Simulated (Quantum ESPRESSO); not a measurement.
# ZnInGaO₄: electron bands

ZnInGaO₄, trigonal, space group R3m (No. 160), with a = 3.361 Å and c = 26.140 Å. The bands below were computed with PBE in Quantum ESPRESSO (a plane-wave cutoff of 544 eV and 8 × 8 × 8 k-points). Dots are the computed points. Zero is the top of the valence band.

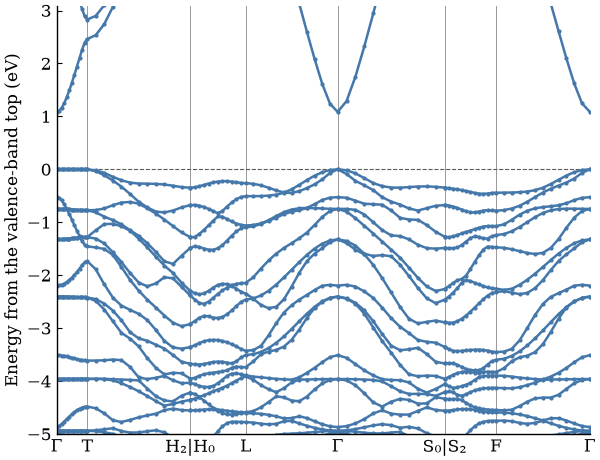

Both band edges lie at Γ on this path. The smallest gap on the path, 1.08 eV, is a vertical one to within 0.01 eV. Gaps from PBE tend to fall short of measured ones, often by a third or more. Spin–orbit coupling is left out; with In in the crystal it would split and shift some of these bands, gaps included. The structure is taken as given: this run doesn't tell whether it is the form that the compound takes at room conditions.

Measured cost of this study's runs, whether or not they are used above (Quantum ESPRESSO's pw.x, PBE, ZnInGaO4, 7 atoms, cutoff 544.2 eV), all on 4 MPI ranks of Arm Neoverse V2, shared host:

| run | k-mesh | wall time |
| --- | --- | --- |
| SCF | 8×8×8 | 6.1 min |
| bands at fixed density | – | 3.2 min |

Each time is that of one step. Some steps read the files of earlier runs, which need not all be listed here.

[This study's Quantum ESPRESSO runs used version 7.5.]
